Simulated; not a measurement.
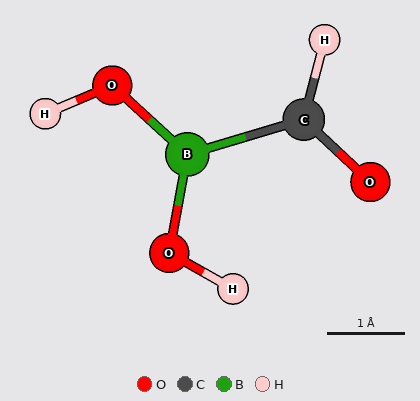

**Figure 1.** The structure (ball-and-stick view, seen at an oblique angle). Bond lengths as drawn: B–C 1.61 Å, B–O 1.35 Å, C–H 1.11 Å, C–O 1.21 Å and H–O 0.96 to 0.97 Å.

## CH$_{3}$BO$_{3}$: single-point calculation

The run: single-point calculation of CH$_{3}$BO$_{3}$. Method and program: RKS BHLYP-D4/def2-TZVPP.

The geometry comes from this level: PBE0-D4/def2-TZVP.

### Input file
```yaml
crystal:
  periodic: [false, false, false]
  atoms:
    - {symbol: O, position_ang: [-0.732410, 0.485232, 1.820767]}
    - {symbol: C, position_ang: [0.128531, 0.688785, 0.992622]}
    - {symbol: B, position_ang: [0.106043, -0.151492, -0.375411]}
    - {symbol: O, position_ang: [1.060301, 0.065439, -1.307668]}
    - {symbol: O, position_ang: [-0.885645, -1.055568, -0.535930]}
    - {symbol: H, position_ang: [0.912718, 1.449509, 1.195977]}
    - {symbol: H, position_ang: [0.959822, -0.486400, -2.089533]}
    - {symbol: H, position_ang: [-1.457158, -1.052607, 0.243375]}
basis:
  gaussian: {orbitals: def2-TZVPP}
hamiltonian: {xc: {name: BHLYP}, dispersion: d4}
output: {orbitals: {seedname: orbitals}}
```

Launched with:
```bash
dft run in.yaml --threads 2 --pin off --events-out ev --progress --plain --max-ram 4352MiB
```

### The program's output
```
Functional definition: BHLYP
  name "BHLYP"
  cite "Becke, J. Chem. Phys. 98, 1372 (1993) doi:10.1063/1.464304"
  cite "Becke, Phys. Rev. A 38, 3098 (1988) doi:10.1103/PhysRevA.38.3098"
  cite "Lee, Yang & Parr, Phys. Rev. B 37, 785 (1988) doi:10.1103/PhysRevB.37.785"
  parameter a = 0.5
  exchange = (1 - a)*b88_x + a*exact_x
  correlation = lyp_c
1138 factors; their error is unknown
mean field evaluation 1: about -7898.4021 eV, gradient 6.5e1 eV
mean field evaluation 2: about -7896.2193 eV, gradient 7.6e1 eV
mean field evaluation 4: about -7905.0847 eV, gradient 3.9e0 eV
mean field evaluation 8: about -7905.1074 eV, gradient 4.4e-2 eV
mean field evaluation 16: about -7905.1522 eV, gradient 6.9e-5 eV
mean field -7905.15222544 eV, -290.5089859805 hartree, gradient 6.9e-5 eV, S^2 0.000000; 0 other end points of the search recorded, 0 dependent functions left out
reference -7905.15238100 eV, -290.5089916972 hartree; 19, 19 occupied and 178, 178 virtual orbitals, 1138 factors
Total energy: -7905.28888030 eV, -290.5140079539 hartree
```

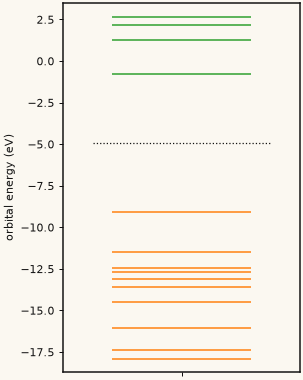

**Figure 2.** Orbital energies near the frontier; the dotted line parts filled from empty levels, and levels within 0.02 eV of each other stand side by side. Highest filled −9.07 eV, lowest empty −0.80 eV, 8.27 eV apart.

### Results in brief

```json
{"quantity": "outcome", "value": "converged"}
{"quantity": "total energy", "value": "−7905.2889 eV"}
{"quantity": "mean-field energy", "value": "−7905.1524 eV"}
{"quantity": "dispersion energy", "value": "−0.1365 eV"}
{"quantity": "SCF solution under orbital rotations", "value": "stable"}
{"quantity": "HOMO", "value": "−9.07 eV"}
{"quantity": "LUMO", "value": "−0.80 eV"}
{"quantity": "hardware", "value": "2 threads of Intel Xeon, 11 GiB of memory available, shared host"}
{"quantity": "wall time", "value": "1.6 s (CPU time 3 s)"}
{"quantity": "peak memory", "value": "0.38 GiB"}
```
